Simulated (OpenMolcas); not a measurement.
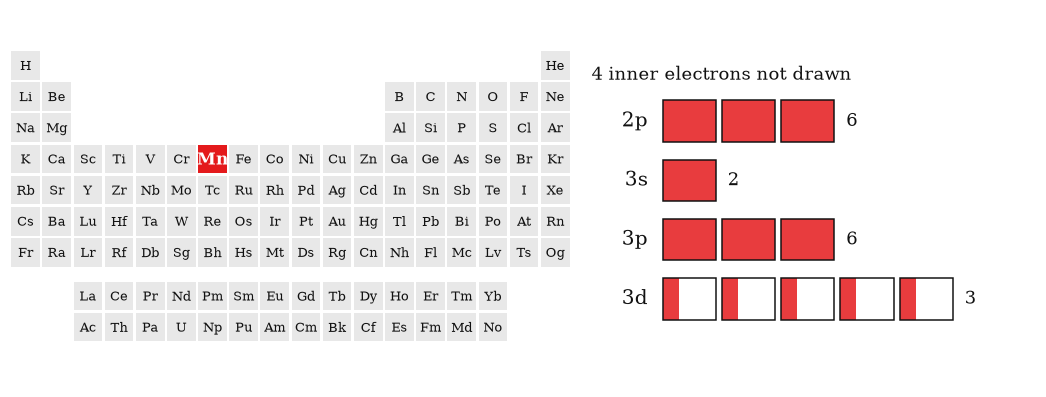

**Figure 1.** Left, the place of manganese in the periodic table; right, the outer shells of the leading configuration of the lowest level: a box for each of the 2l + 1 orbitals, shaded by the share of the shell that is filled, with the electron count at the right.

Multiconfigurational calculation, with input and output: Mn⁴⁺

System: Mn⁴⁺, among 6 point charges of −2.2 e at 2.28 Å, octahedron (Oh), whose field is part of the energies.
Method: state-averaged SS-CASPT2, IPEA shift 0.25, imaginary shift 0.1 hartree, closed shells 3s 3p correlated, active space 3 electrons in the shell 3d, basis ANO-RCC-VDZP, DKH2 scalar Hamiltonian, spin-orbit coupling by RASSI with atomic mean-field integrals (OpenMolcas).

### Input file
```
&GATEWAY
Coord
1

Mn 0.0 0.0 0.0
Basis=ANO-RCC-VDZP
Group=XYZ
NoMove
AngMom=0.0 0.0 0.0
AMFI
XField
3 Angstrom 0
2.280000 0.000000 0.000000 -2.200000
0.000000 2.280000 0.000000 -2.200000
0.000000 0.000000 2.280000 -2.200000
&SEWARD
&RASSCF
FileOrb=start.orb
Symmetry=1
Spin=4
nActEl=3 0 0
Inactive=3 6
Ras2=5 0
CIRoot=10 10 1
SDav=10
CIMx=300
Iter=120 100
PrWF=0.3
OrbListing=Nothing
MaxOrb=0
>>> COPY $Project.JobIph JOB001
&RASSCF
FileOrb=start.orb
Symmetry=1
Spin=2
nActEl=3 0 0
Inactive=3 6
Ras2=5 0
CIRoot=40 40 1
SDav=40
CIMx=300
Iter=120 100
PrWF=0.3
OrbListing=Nothing
MaxOrb=0
>>> COPY $Project.JobIph JOB002
&RASSI
NrOfJobIphs=2 10 40
1 2 3 4 5 6 7 8 9 10
1 2 3 4 5 6 7 8 9 10 11 12 13 14 15 16 17 18 19 20 21 22 23 24 25 26 27
28 29 30 31 32 33 34 35 36 37 38 39 40
IphNames
JOB001
JOB002
EJob
SpinOrbit
DIPRint=1.0
SOCoupling=1000.0
Subsets=2
Property=9
'ANGMOM' 1 'ANGMOM' 2 'ANGMOM' 3 'MLTPL  1' 1 'MLTPL  1' 2 'MLTPL  1' 3
'AMFI' 1 'AMFI' 2 'AMFI' 3
SOProperty=3
'ANGMOM' 1 'ANGMOM' 2 'ANGMOM' 3
>>> COPY JOB001 $Project.JobIph
&CASPT2
Multistate=10 1 2 3 4 5 6 7 8 9 10
NoMult
Frozen=2 3
IPEA=0.25
Imaginary=0.1
MaxIter=60
WThr=0.0 0.3 0.05
PrWF=0.5
NoMix
>>> COPY JOB002 $Project.JobIph
&CASPT2
Multistate=40 1 2 3 4 5 6 7 8 9 10 11 12 13 14 15 16 17 18 19 20 21 22
23 24 25 26 27 28 29 30 31 32 33 34 35 36 37 38 39 40
NoMult
Frozen=2 3
IPEA=0.25
Imaginary=0.1
MaxIter=60
WThr=0.0 0.3 0.05
PrWF=0.5
NoMix
```

The file start.orb holds starting orbitals from an earlier step. A driver script formed the levels outside the program, from RASSI's spin-orbit matrix and the CASPT2 energies (for multi-state variants, the effective Hamiltonian), averaged over the components of each term or state. The log and the time are those of the CASPT2 step.

Command:
```bash
OMP_NUM_THREADS=1 MOLCAS_MEM=1689 MOLCAS_PROJECT=a pymolcas a.inp > a.log  # once for each step of the input, in one work folder
```

### Output (extracts)
```
--- CASPT2 ---
Orbital specifications:
      -----------------------

      Symmetry species                           1   2
                                                ag  au
      Frozen orbitals                            2   3
      Inactive orbitals                          1   3
      Active orbitals                            5   0
      Secondary orbitals                         7  13
      Deleted orbitals                           0   0
      Number of basis functions                 15  19
Type of calculation                        SS-CASPT2
      Fock operator                              state-specific
      IPEA shift                                 0.25
      Real shift                                 0.00
      Imaginary shift                            0.10
      The input orbitals will be transformed to quasi-canonical
Reference energy:       -1165.8160423146
      E2 (Non-variational):      -0.2272760791
      Shift correction:          -0.0000519855
      E2 (Variational):          -0.2273280646
      Total energy:           -1166.0433703792
      Residual norm:              0.0000001341
      Reference weight:           0.96801
      Contributions to the CASPT2 correlation energy
      Active & Virtual Only:         -0.0114837805
      One Inactive Excited:          -0.0994013054
      Two Inactive Excited:          -0.1163909932
Reference energy:       -1165.8093489507
      E2 (Non-variational):      -0.2296153973
      Shift correction:          -0.0000543849
      E2 (Variational):          -0.2296697822
      Total energy:           -1166.0390187329
      Residual norm:              0.0000002130
      Reference weight:           0.96724
      Contributions to the CASPT2 correlation energy
      Active & Virtual Only:         -0.0117930032
      One Inactive Excited:          -0.1004611145
      Two Inactive Excited:          -0.1173612797
::    CASPT2 Root  1     Total energy:  -1166.04337038
::    CASPT2 Root  2     Total energy:  -1166.03901873
::    CASPT2 Root  3     Total energy:  -1166.03823962
::    CASPT2 Root  4     Total energy:  -1166.03992524
::    CASPT2 Root  5     Total energy:  -1166.03303149
::    CASPT2 Root  6     Total energy:  -1166.03178984
::    CASPT2 Root  7     Total energy:  -1166.03148031
::    CASPT2 Root  8     Total energy:  -1165.95981827
::    CASPT2 Root  9     Total energy:  -1165.95977637
::    CASPT2 Root 10     Total energy:  -1165.95986643
--- CASPT2 ---
Orbital specifications:
      -----------------------

      Symmetry species                           1   2
                                                ag  au
      Frozen orbitals                            2   3
      Inactive orbitals                          1   3
      Active orbitals                            5   0
      Secondary orbitals                         7  13
      Deleted orbitals                           0   0
      Number of basis functions                 15  19
Type of calculation                        SS-CASPT2
      Fock operator                              state-specific
      IPEA shift                                 0.25
      Real shift                                 0.00
      Imaginary shift                            0.10
      The input orbitals will be transformed to quasi-canonical
Reference energy:       -1165.7173904678
      E2 (Non-variational):      -0.2380792269
      Shift correction:          -0.0000619715
      E2 (Variational):          -0.2381411984
      Total energy:           -1165.9555316661
      Residual norm:              0.0000001004
      Reference weight:           0.96511
      Contributions to the CASPT2 correlation energy
      Active & Virtual Only:         -0.0137347800
      One Inactive Excited:          -0.1049904268
      Two Inactive Excited:          -0.1193540201
Reference energy:       -1165.7173904678
      E2 (Non-variational):      -0.2380275450
      Shift correction:          -0.0000619318
      E2 (Variational):          -0.2380894768
      Total energy:           -1165.9554799445
      Residual norm:              0.0000001000
      Reference weight:           0.96513
      Contributions to the CASPT2 correlation energy
      Active & Virtual Only:         -0.0137358699
      One Inactive Excited:          -0.1049383814
      Two Inactive Excited:          -0.1193532937
::    CASPT2 Root  1     Total energy:  -1165.95553167
::    CASPT2 Root  2     Total energy:  -1165.95547994
::    CASPT2 Root  3     Total energy:  -1165.95510580
::    CASPT2 Root  4     Total energy:  -1165.95523039
::    CASPT2 Root  5     Total energy:  -1165.95512156
::    CASPT2 Root  6     Total energy:  -1165.95552262
::    CASPT2 Root  7     Total energy:  -1165.95237365
::    CASPT2 Root  8     Total energy:  -1165.95243452
::    CASPT2 Root  9     Total energy:  -1165.95237292
::    CASPT2 Root 10     Total energy:  -1165.92678450
::    CASPT2 Root 11     Total energy:  -1165.92686378
::    CASPT2 Root 12     Total energy:  -1165.92679840
::    CASPT2 Root 13     Total energy:  -1165.92194788
::    CASPT2 Root 14     Total energy:  -1165.92193293
::    CASPT2 Root 15     Total energy:  -1165.92197074
::    CASPT2 Root 16     Total energy:  -1165.91866629
::    CASPT2 Root 17     Total energy:  -1165.91883531
::    CASPT2 Root 18     Total energy:  -1165.91793783
::    CASPT2 Root 19     Total energy:  -1165.91774154
::    CASPT2 Root 20     Total energy:  -1165.91790134
::    CASPT2 Root 21     Total energy:  -1165.91985448
::    CASPT2 Root 22     Total energy:  -1165.91984477
::    CASPT2 Root 23     Total energy:  -1165.91985299
::    CASPT2 Root 24     Total energy:  -1165.92067400
::    CASPT2 Root 25     Total energy:  -1165.92076524
::    CASPT2 Root 26     Total energy:  -1165.92066763
::    CASPT2 Root 27     Total energy:  -1165.91656504
::    CASPT2 Root 28     Total energy:  -1165.91657589
::    CASPT2 Root 29     Total energy:  -1165.84667898
::    CASPT2 Root 30     Total energy:  -1165.84531450
```

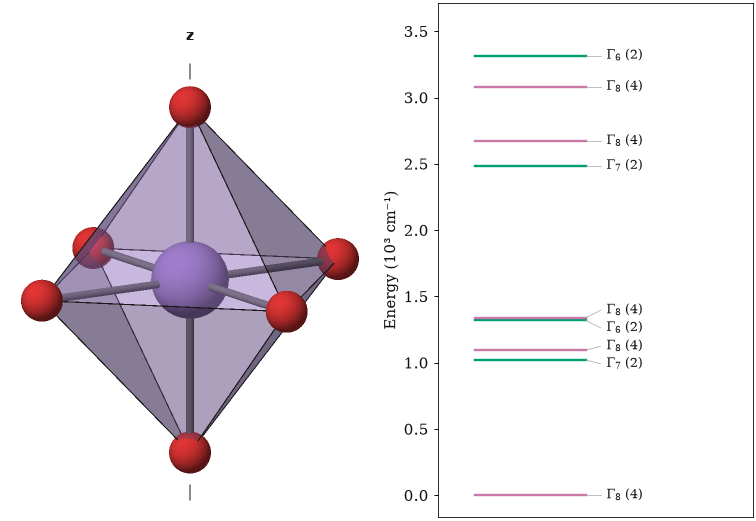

**Figure 2.** Mn⁴⁺ (3d³) among 6 point charges of −2.2 e at 2.28 Å, arranged as: octahedron (Oh), with its levels. Labels give the representation in O, Td, D4 or D3 as the site allows (double group for half-integer spin) where it could be assigned and, in brackets, the degeneracy; spin-free states, where drawn, share the zero of the spin-orbit levels. The ground level is Γ₈, 4-fold degenerate, 100 % from states of spin multiplicity 4. The next level lies at 1,020 cm⁻¹ (Γ₇).

### Summary

- outcome: converged; degenerate states are split by up to 370 cm⁻¹
- energy of the lowest spin-free term: −1166.04337 hartree
- energy of the lowest spin-orbit level: −1166.04476 hartree
- CASPT2 correlation energy: −0.2273 hartree
- largest spread among components of a term: 370.0 cm⁻¹
- lowest reference weight: 0.960
- hardware: 1 thread of Intel Xeon @ 2.50GHz (Skylake/Cascade Lake), 12 GiB of memory available, shared host
- wall time: 6.3 s

### Notes

The components of ⁴T2, which symmetry makes degenerate, are split by 370 cm⁻¹ in CASPT2, and those of 3 more by over 50 cm⁻¹. This is an artefact; the levels of such states rest on averages and are uncertain by about as much. Caveats: point charges lack covalency, field too small at true ligand charges.
